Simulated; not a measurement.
# The substitutional impurity Zn_Si in Si3N4 (P6_3/m) at charge 0, part 2 of 2

Aim: the structure, spin and electronic states of Zn_Si in Si3N4 (P6_3/m) with charge 0. The model is a cell of 126 host atoms with 1 Si taken out and 1 Zn put in.

Plane-wave PAW DFT, PBEsol; relaxation and single points of a defect supercell.

So far: The starting structure; Geometry, PBEsol.

## (2) Geometry, PBEsol (continued)

Level of this step: plane-wave PAW DFT, PBEsol; relaxation of all atoms of a defect supercell; PAW set soft_1.

Relaxation path:

| step | energy less that of the first step (eV) | largest force component (eV/Å) |
| --- | --- | --- |
| 1 | 0.0000 | 5.3602 |
| 2 | -3.9958 | 3.1416 |
| 3 | -6.0371 | 1.0861 |
| 4 | -6.1658 | 0.6250 |
| 5 | -6.2040 | 0.0985 |
| 6 | -6.2089 | 0.0421 |
| 7 | -6.2094 | 0.0180 |

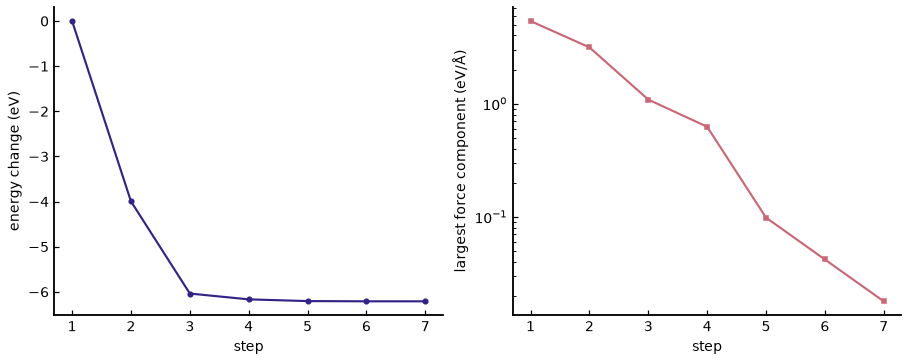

Energy and largest force along the relaxation.

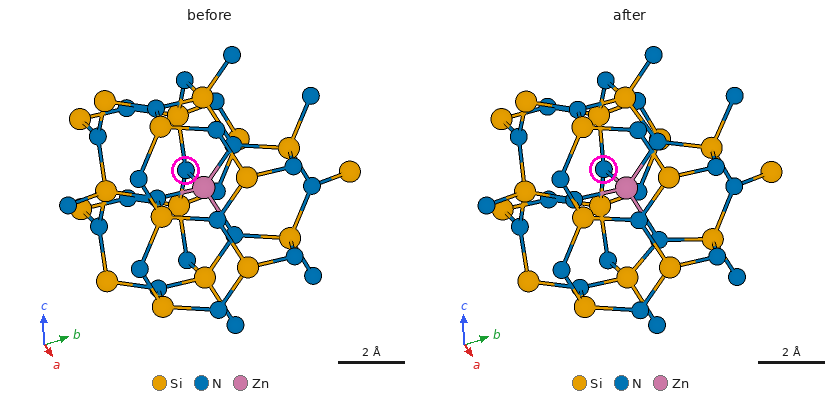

Before and after: the atoms that start within 5 Å of the centre. N67, which moves most, is ringed if it is among them.

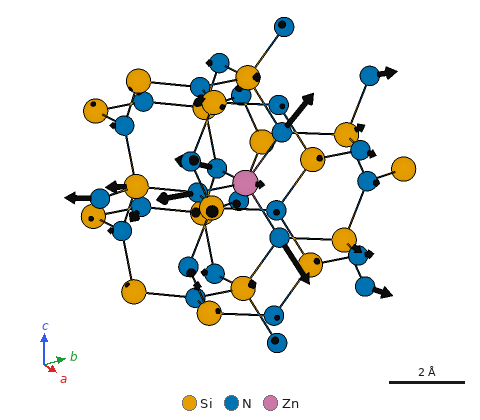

Displacements in the relaxation from the typed sites near the centre, exaggerated; the longest in the cell stands for 0.17 Å.

The atoms that moved most (Å, from the sites as typed, ahead of the random displacement):

| atom | dx | dy | dz | length |
| --- | --- | --- | --- | --- |
| N67 | -0.088 | -0.147 | -0.001 | 0.171 |
| N62 | 0.134 | -0.104 | 0.002 | 0.170 |
| N113 | 0.023 | 0.100 | 0.135 | 0.170 |
| N71 | 0.017 | 0.099 | -0.136 | 0.169 |
| N76 | 0.013 | -0.098 | -0.001 | 0.098 |
| Si52 | 0.034 | -0.072 | 0.001 | 0.079 |
| N35 | 0.005 | 0.075 | -0.019 | 0.078 |
| N119 | 0.004 | 0.073 | 0.018 | 0.076 |

The largest force component ends at 0.0180 eV/Å, within the tolerance of 0.02 eV/Å. The energy fell by 6.21 eV, counted from the randomly displaced start.

Neighbours of Zn44 at the end:

| atom | distance (Å) |
| --- | --- |
| N71 | 1.888 |
| N113 | 1.889 |
| N62 | 1.921 |
| N67 | 1.925 |
| Si2 | 2.906 |
| Si86 | 2.906 |
| Si56 | 3.063 |
| Si47 | 3.071 |
| Si89 | 3.072 |
| N83 | 3.092 |
| Si52 | 3.112 |
| Si91 | 3.119 |
| Si49 | 3.119 |

## (3) Levels and charges at this geometry

The relaxed structure is kept and the sampling changed to a 2×2×2 shifted mesh. This run also reports how far each state near the gap is spread, and the spin density at the nuclei.

The sampling is now a 2×2×2 shifted mesh.

q0_M2.point/input.yaml

```yaml
crystal:
  checkpoint: "../q0_M2.relax.run"
  host: checkpoint
basis:
  ecutwfc: 420
  xc_grid: 2
hamiltonian:
  xc: pbesol
  pseudopotentials: { kind: paw, paw: { folder: soft_1 }, xc_functional: pbe }
kpoints:
  mp_grid: { grid: [2, 2, 2], shift: [0.5, 0.5, 0.5] }
magnetization:
  spin_polarized: true
  initial_magnetization: 2
  spin_locking: { lock_magnetization: hard }
scf:
  occupations: { method: fermi_dirac, width: 0.01 }
  max_iter: 100
output:
  forces: true
  eigenvalues: true
  charged_corrections:
    epsilon: [4.29, 4.29, 4.37]
    static_epsilon: [8.29, 8.29, 8.25]
    defect_position: [0.352834, 0.473222, 0.583333]
  eigenstates: { localisation: true }
  populations: true
  efg: {}
  band_densities: [{ bands: [v1, v1] }, { bands: [c1, c1] }]
  write_density: true
  write_potential: true
  volumetric_format: npy
  elf: true
checkpoint:
  read: "../q0_M2.relax.run"
  write: "../q0_M2.point.run"
  compress: false
  write_wavefunctions: false
  write_every: 100000
```

The run is started by

```console
$ dft run input.yaml --threads 4 --pin off --max-ram 15073MiB --backend cpu --events-out ev --progress --plain --runs-dir out
```

Numbers of over 12 decimals in the logs are rounded to 6 here.

Log:

```text
[...]
crystal.checkpoint: the structure is that of <dir>, a `relax` run, at its step 7: its result, under pbesol at a charge of 0 e; 126 atoms read, 0 with a starting moment; crystal.structure_sha256 for this input is
[...]
Crystal: 126 atoms, lattice volume = 1318.628 Å³
Basis set: ecut = 420 eV, 25805 PW (Γ), exchange–correlation on 180×180×120 points (8 copies of the dense FFT grid, shifted against one another)
Bands: 419, of which v1, the nominal top of the filled ones, is band 292 counted from 1 (291 counted from 0)
Symmetry: 1 space group operations
[...]
k-points: 4 of 8 (time reversal used)
[...]
Stability of the state it starts from, as read at its close in the collinear treatment: not read negative (Ritz values of 1 − χ₀K, real part plus size of imaginary part, from 1.0 to 1.2, by its mixing steps under no symmetry); [...]
Starting moments: Σ|m| = 2 μB on 126 of 126 sites; this step starts from the density that it was given
[...]
iter 1 solved again at ethr=8.03e-6 eV; its pass at ethr=3.10e-3 eV (dr2=4.69e-2 eV) is discarded
[...]
SCF iter  11: F=-63617.531024 eV  HF=-63617.531024 eV  |F-HF|=2.76e-9  |Δ(HF+E_count)|=   5.84e-9  Δρ=2.89e-7 (↑1.96e-7 ↓2.89e-7)  dr2=4.08e-9  dr2_m=1.41e-10  M=2.000 μB ∫|m|=2.151 μB  ethr=7.74e-12  ⟨swp⟩=8.0  Hψ=16441  notcnv=0
SCF 1 converged in 11 iterations: F = -63617.531024 eV  dr2 = 4.08e-9
[...]
SCF converged after 11 iterations
[...]
Magnetization: 2.0000 μB (293.0000 up, 291.0000 down)
Absolute magnetization: 2.1542 μB (∫|ρ↑−ρ↓|, with the PAW one-centre terms)
[...]
Per-site moments (μB) at R_I (Å): [(-5.4354752710346826e-5, 0.712788), (0.000147793, 0.689915), (-3.2397725911992444e-5, 0.711705), [... 123 left out ...]
Free energy (F): -63617.531024 eV
[...]
Internal energy: -63617.530961 eV  (E = F + TS)
E sigma→0 (E₀):  -63617.530993 eV
Entropy (-TS):   -0.000063 eV (-0.001 meV/atom)
Fermi energy:    8.047636 (↑ 10.325410, ↓ 8.017536) eV
[...]
--- Forces (eV/Å), atoms counted from 1 ---
  atom   1  Si     0.01766453    -0.01748521    -0.00718343
  atom   2  Si     0.01948540     0.00148092     0.02291256
  [... 41 atoms left out ...]
  atom  44  Zn    -0.01283711    -0.01504216     0.00380035
  [... 7 atoms left out ...]
  atom  52  Si    -0.01504369     0.09642751    -0.01906080
  [... 3 atoms left out ...]
  atom  56  Si    -0.08402902    -0.03285680    -0.01079986
  [... 5 atoms left out ...]
  atom  62  N      0.03043715    -0.04557860     0.00254641
  [... 4 atoms left out ...]
  atom  67  N     -0.04158904    -0.01412942     0.00944369
  [... 3 atoms left out ...]
  atom  71  N     -0.00694459     0.04946088    -0.02453404
  [... 14 atoms left out ...]
  atom  86  Si     0.02037490     0.01640990    -0.04980960
  [... 4 atoms left out ...]
  atom  91  Si     0.07168266     0.02851756    -0.10181760
  [... 21 atoms left out ...]
  atom 113  N     -0.03123070     0.05782739     0.03097472
  [... 13 atoms left out ...]
  max |Σ_I F_I| component: 2.04e-5 eV/Å
--- PAW observables at the nuclei: V_zz in 10²¹ V/m², potentials from the cell's mean, atoms counted from 1 ---
  [... 2 lines on atoms farther from the defect left out ...]
  atom   2  Si V_zz =    -2.234292   η = 0.3606   by run symmetry: allowed
            electrostatic potential = -1360.209474 V   contact ρ = 12820.617739 e/Å³   contact ρ_s (e/Å³): all electrons -0.085019, valence -0.083214
  [... 82 lines on atoms farther from the defect left out ...]
  atom  44  Zn V_zz =    +1.524644   η = 0.9722   by run symmetry: allowed
[...]
atom  52  Si V_zz =    -1.010316   η = 0.6292   by run symmetry: allowed
[...]
atom  56  Si V_zz =    +1.280150   η = 0.9403   by run symmetry: allowed
[...]
atom  62  N  V_zz =    +4.190443   η = 0.9250   by run symmetry: allowed
[...]
atom  67  N  V_zz =    -2.788033   η = 0.0682   by run symmetry: allowed
[...]
atom  71  N  V_zz =    -2.073524   η = 0.4455   by run symmetry: allowed
[...]
atom  86  Si V_zz =    -2.201452   η = 0.3755   by run symmetry: allowed
[...]
atom  91  Si V_zz =    -2.036908   η = 0.5938   by run symmetry: allowed
[...]
atom 113  N  V_zz =    -2.033179   η = 0.4556   by run symmetry: allowed
[...]
--- Band table (eV; the first three rows and the last of 8) ---
[...]
[... further k-points left out ...]
--- Löwdin populations: 126 sites ---
  site symbol       q [e]    m [muB]
     0     Si      2.6422    -0.0005
     1     Si      2.6674    -0.0049
  [... 41 atoms left out ...]
    43     Zn     10.4476     0.0341
  [... 7 atoms left out ...]
    51     Si      2.6507    -0.0063
  [... 3 atoms left out ...]
    55     Si      2.6531    -0.0081
  [... 5 atoms left out ...]
    61      N      5.8924     0.4908
  [... 4 atoms left out ...]
    66      N      5.9882     0.2352
  [... 3 atoms left out ...]
    70      N      6.0264     0.1557
  [... 14 atoms left out ...]
    85     Si      2.6674    -0.0050
  [... 4 atoms left out ...]
    90     Si      2.6549    -0.0065
  [... 21 atoms left out ...]
   112      N      6.0247     0.1603
  [... 13 atoms left out ...]
  spilling = 0.014054 (of n_electrons = 584.000000)
--- Band densities, each state counted as filled ---
  window                                       electrons  max residual (eV)  cut levels
  bands: [v1, v1]                    1.000000 + 1.000000             7.5e-5           0
  bands: [c1, c1]                    1.000000 + 1.000000             7.1e-5           0
```

It took 11 min on 4 threads of Arm Neoverse V1, shared host; peak memory 10 GiB; 42 min of CPU time.

Under PBEsol at a 2×2×2 shifted mesh the largest force component on this structure is 0.10 eV/Å, so it isn't at rest in these settings.

From eigenstates.tsv, first k-point; energies on the run's zero. The participation number counts the atoms that a state is spread over, of 126; bands count from 0.

| spin | band | energy (eV) | occupation | participation | largest share on | share |
| --- | --- | --- | --- | --- | --- | --- |
| down | 285 | 7.636 | 1.00 | 19.1 | N108 | 0.12 |
| down | 286 | 7.673 | 1.00 | 47.5 | N113 | 0.07 |
| down | 287 | 7.729 | 1.00 | 36.7 | N64 | 0.06 |
| down | 288 | 7.796 | 1.00 | 42.0 | N24 | 0.05 |
| down | 289 | 7.864 | 1.00 | 27.4 | N71 | 0.12 |
| down | 290 | 7.942 | 1.00 | 19.1 | N67 | 0.13 |
| down | 291 | 8.090 | 0.00 | 14.6 | N67 | 0.19 |
| down | 292 | 8.164 | 0.00 | 6.9 | N62 | 0.34 |
| down | 293 | 12.653 | 0.00 | 92.4 | Si3 | 0.02 |
| down | 294 | 12.738 | 0.00 | 111.7 | Si53 | 0.02 |
| down | 295 | 12.767 | 0.00 | 92.7 | Si100 | 0.03 |
| up | 287 | 7.636 | 1.00 | 43.7 | N67 | 0.06 |
| up | 288 | 7.681 | 1.00 | 36.2 | N66 | 0.07 |
| up | 289 | 7.722 | 1.00 | 42.2 | N103 | 0.05 |
| up | 290 | 7.784 | 1.00 | 33.6 | N71 | 0.11 |
| up | 291 | 7.844 | 1.00 | 45.0 | N113 | 0.06 |
| up | 292 | 7.899 | 1.00 | 31.8 | N67 | 0.08 |
| up | 293 | 12.647 | 0.00 | 92.3 | Si3 | 0.02 |
| up | 294 | 12.730 | 0.00 | 111.6 | Si53 | 0.02 |
| up | 295 | 12.762 | 0.00 | 93.3 | Si100 | 0.03 |
| up | 296 | 12.923 | 0.00 | 83.8 | Si92 | 0.02 |
| up | 297 | 12.961 | 0.00 | 84.4 | Si4 | 0.03 |

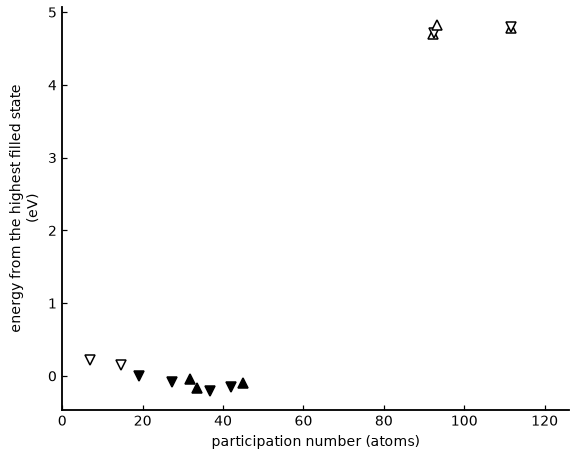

States next to the filling edge at the first k-point: energy against spread. Filled marks are occupied, open marks empty; triangles up and down are the spins.

Under PBEsol at the first k-point of a 2×2×2 shifted mesh, the highest filled state is spin down, spread over 19 of 126 atoms, and the lowest empty one, 0.15 eV above it, is spin down, spread over 15 of 126 atoms.

Löwdin populations of the atoms near the centre, and their excess over far atoms of the same element, which can also hold differences between inequivalent host sites (the log counts sites from 0):

| atom | distance from the centre (Å) | electrons | excess |
| --- | --- | --- | --- |
| Zn44 | 0.03 | 10.448 | - |
| N67 | 1.90 | 5.988 | 0.085 |
| N62 | 1.90 | 5.892 | -0.010 |
| N113 | 1.91 | 6.025 | 0.122 |
| N71 | 1.91 | 6.026 | 0.124 |
| Si86 | 2.90 | 2.667 | 0.025 |
| Si2 | 2.91 | 2.667 | 0.025 |
| Si56 | 3.06 | 2.653 | 0.010 |

The largest moments in the atoms' spheres: N62 0.31, N67 0.14, N113 0.10, N71 0.09, N104 0.08, N20 0.07 μB.

Isotropic hyperfine couplings from the contact spin densities (Fermi contact term with core polarisation, no dipolar part), the largest:

| atom | isotope | distance from the centre (Å) | contact spin density (e/Å³) | A (MHz) |
| --- | --- | --- | --- | --- |
| Zn44 | 67Zn | 0.03 | -0.654 | -13.6 |
| Si52 | 29Si | 3.08 | -0.148 | 9.7 |
| Si56 | 29Si | 3.06 | -0.144 | 9.5 |
| Si86 | 29Si | 2.90 | -0.0866 | 5.7 |
| Si2 | 29Si | 2.91 | -0.0850 | 5.6 |
| N62 | 14N | 1.90 | 0.219 | 5.2 |
| Si49 | 29Si | 3.10 | -0.0703 | 4.6 |
| Si91 | 29Si | 3.10 | -0.0698 | 4.6 |
| Si89 | 29Si | 3.10 | -0.0602 | 4.0 |
| Si47 | 29Si | 3.10 | -0.0590 | 3.9 |

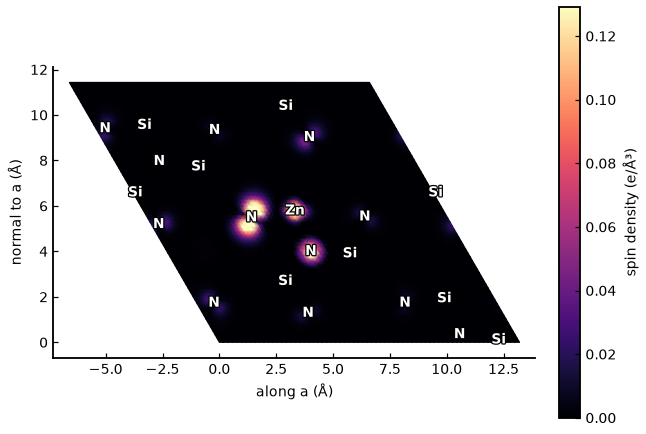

Spin density in the ab plane at fractional z = 0.583, through the centre, with atoms of Si and Zn and N within 0.45 Å of it.

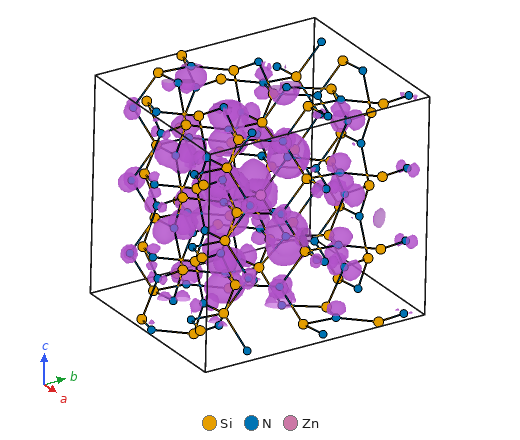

Surface of spin density = 0.0073 e/Å³, which holds about 70 % of the integral of its size.

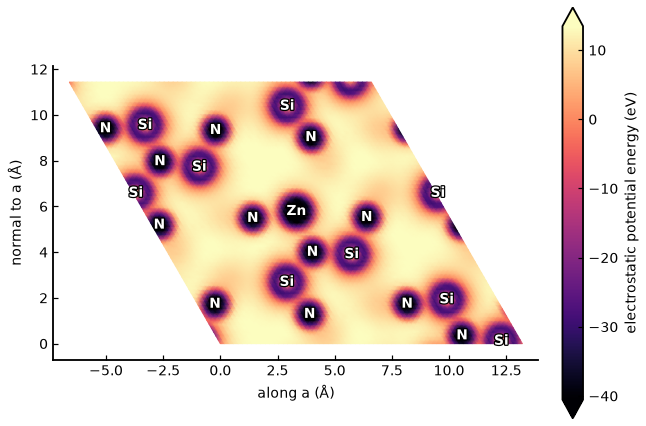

Electrostatic potential energy in the ab plane at fractional z = 0.583, through the centre, with atoms of Si and Zn and N within 0.45 Å of it. With pseudopotentials it is smooth inside the atoms' cores, unlike the true potential.

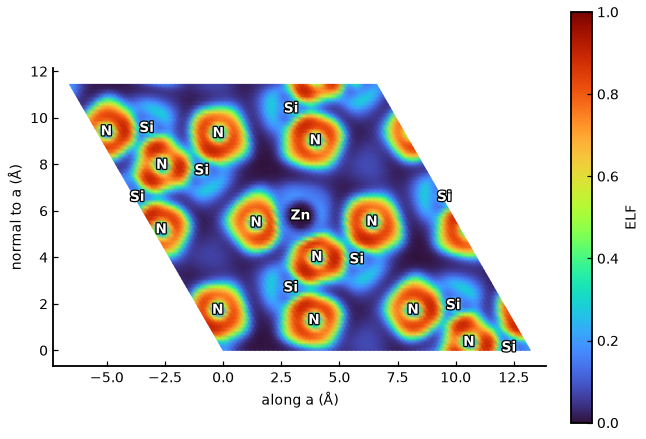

ELF in the ab plane at fractional z = 0.583, through the centre, with atoms of Si and Zn and N within 0.45 Å of it. It is the smooth field of the valence electrons, not physical close to the nuclei.

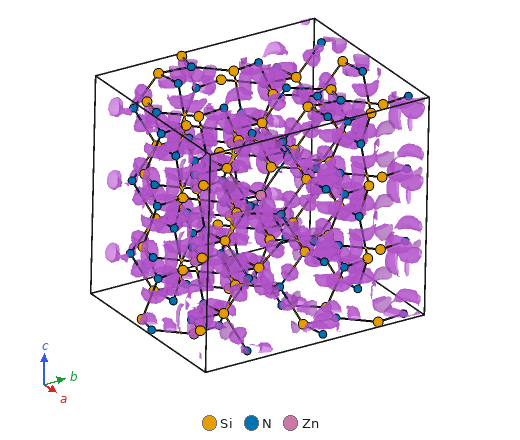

Surface of ELF = 0.83.

## (4) Outcome

- charge: 0
- total moment: 2.00 μB, locked in the input
- energy gained in the first finished relaxation of this state as set up: 6.21 eV, from the randomly displaced start
- largest displacement from the ideal sites: 0.17 Å
- neighbours of Zn44: N 1.89, N 1.89, N 1.92, N 1.92, Si 2.91, Si 2.91 Å
- move of Zn44 off its site: 0.04 Å
- highest filled state at the first k-point: spin down, spread over 19 of 126 atoms
- lowest empty state at the first k-point: 0.15 eV above it, spin down, spread over 15 of 126 atoms
- largest moment in an atom's sphere: 0.31 μB on N62
- largest contact hyperfine coupling: -13.6 MHz (67Zn, Zn44)

In words: At charge 0 the cell relaxes by 6.21 eV from its start (a figure that depends in part on that start) in its first finished relaxation; after the last one (PBEsol) atoms stand up to 0.17 Å from the ideal sites; at the first k-point the highest filled state is spread over 19 of 126 atoms and the lowest empty one lies 0.15 eV above it. place-levels (PBEsol) holds charge 0 at 2 μB (lowest) and 0 μB (0.08 eV over the lowest), and puts (+1/0) at -0.04 eV (with band filling) and (0/−1) at 0.21 eV above the valence top, with a gap of 4.19 eV. The energy fell by 6.209 eV from the randomly displaced start; against the sites as typed, N67 ends farthest off, by 0.17 Å. Limits: the images are only 8.7 Å apart; PBEsol makes the gap too small and tends to spread out bound carriers; force components of up to 0.10 eV/Å remain in a run at the final settings.

[Logs are printed without paths, hosts, clocks, repeated set-up lines and the standing remarks that a program may print on its own settings, such as how far it seeks lower states.]

[Hosts, paths, dates, database ids (printed as entryN), source tags and the programs' standing remarks are cut or masked in the printed files.]

[A defect's name tells the site on which it was built; relaxed atoms can leave that site.]

[For some hosts the program warned that the k-mesh of the response run may be too coarse for force constants and the static dielectric constant; such warnings are not shown here.]
